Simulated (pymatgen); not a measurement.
# Reading strain from powder lines: Ni₃Sb

Ni₃Sb in the hexagonal space group P6₃/mmc, with a = 5.229 Å and c = 4.239 Å (computed by DFT). Kinematic patterns for Cr Kα radiation (2.2910 Å), computed for this cell and for copies with all axes scaled by +1.0 % and +2.0 %.

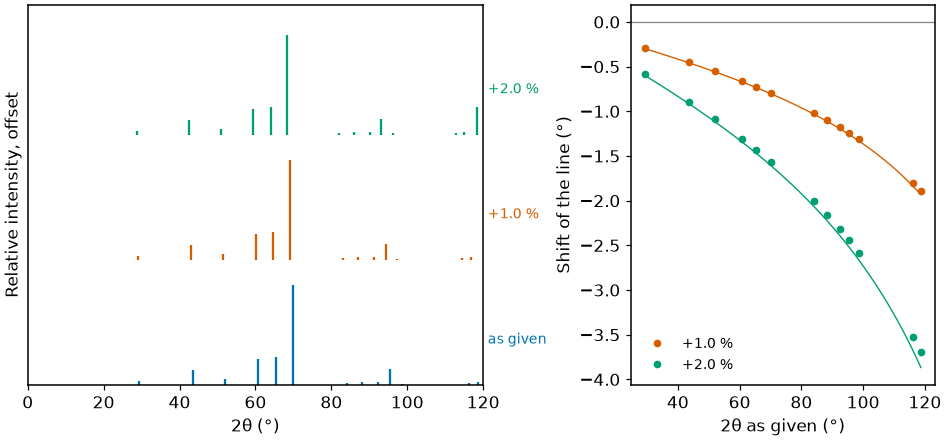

When every axis grows by 2.0 %, (100) at 29.31° moves by −0.59° and (212) at 118.69° by −3.69°. Differentiating Bragg's law gives Δ(2θ) = −2 tan θ · Δd/d (the curves on the right), so the same strain shifts lines at high angles most. That's why lattice constants are best taken from them. Whether Ni₃Sb takes this structure at room conditions isn't tested here.

Wall times of the underlying runs (pymatgen, X-ray powder pattern, Ni3Sb): 3 runs, 1.5 s each, on 1 thread of Arm Neoverse V1, shared host.
